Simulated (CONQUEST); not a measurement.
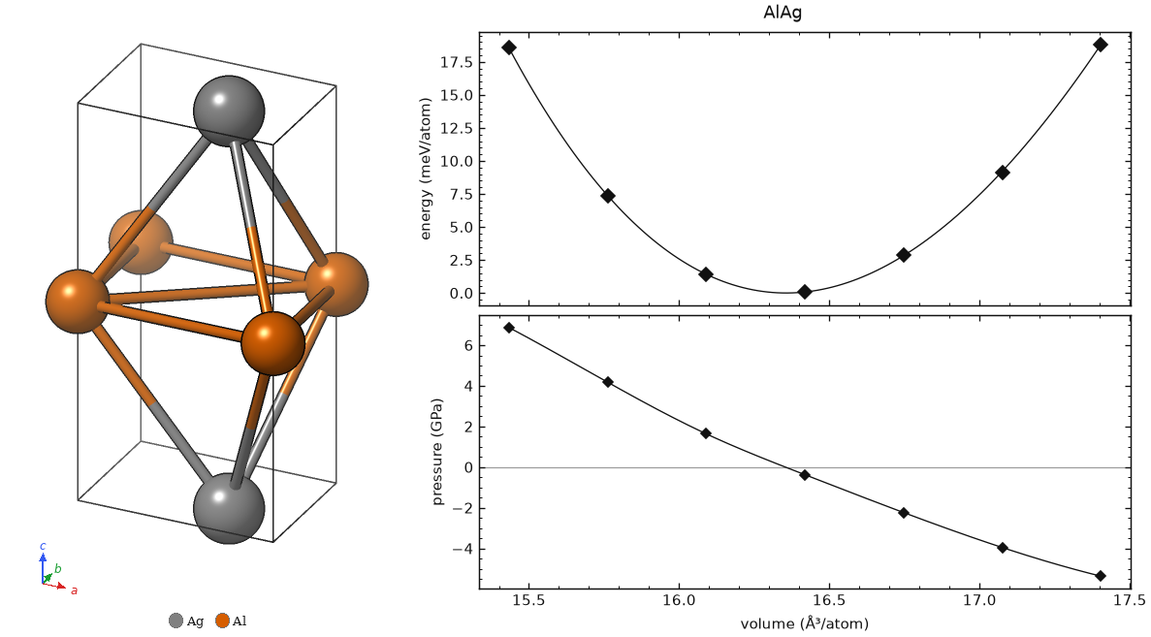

**Figure.** Energy and pressure against volume for AlAg, space group P-6m2 (No. 187). The conventional cell is drawn beside the plot.

A third-order Birch–Murnaghan fit gives V0 = 16.36 Å³/atom, B0 = 102 GPa and B′ = 5.0. The energy is 18.59 meV/atom at volume 15.43 Å³/atom and 18.83 meV/atom at 17.40 Å³/atom; the lowest computed point is at volume 16.42 Å³/atom (0.09 meV/atom), in a single well. The pressure falls from 6.87 GPa at volume 15.43 Å³/atom to −5.36 GPa at 17.40 Å³/atom, and changes sign near 16.36 Å³/atom.

Computed with CONQUEST 1.3: DFT in numerical atomic orbitals with pseudopotentials, no spin polarisation; energies at scaled volumes of the given cell, shape and fractions fixed, counted from the fit's minimum, third-order Birch-Murnaghan fit. Level: PBEsol.

k mesh 9×6×5; occupations Fermi–Dirac; smearing width 0.05 eV; potentials PseudoDojo NC PBEsol; program settings basis DZP, grid points 32,48,48.

Cell as given: a = 2.926 Å, b = 4.428 Å, c = 5.069 Å, α = 90.00°, β = 90.00°, γ = 90.00°; 4 atoms.

Keep in mind: shape and atomic fractions are frozen while scaling, which makes layered, chain and framework solids too stiff.

Timing: the PBEsol equation of state behind this needed 8.2 min (wall time) on one thread of AMD EPYC 9R45 (Zen 5). The host was shared, so the time is rough.
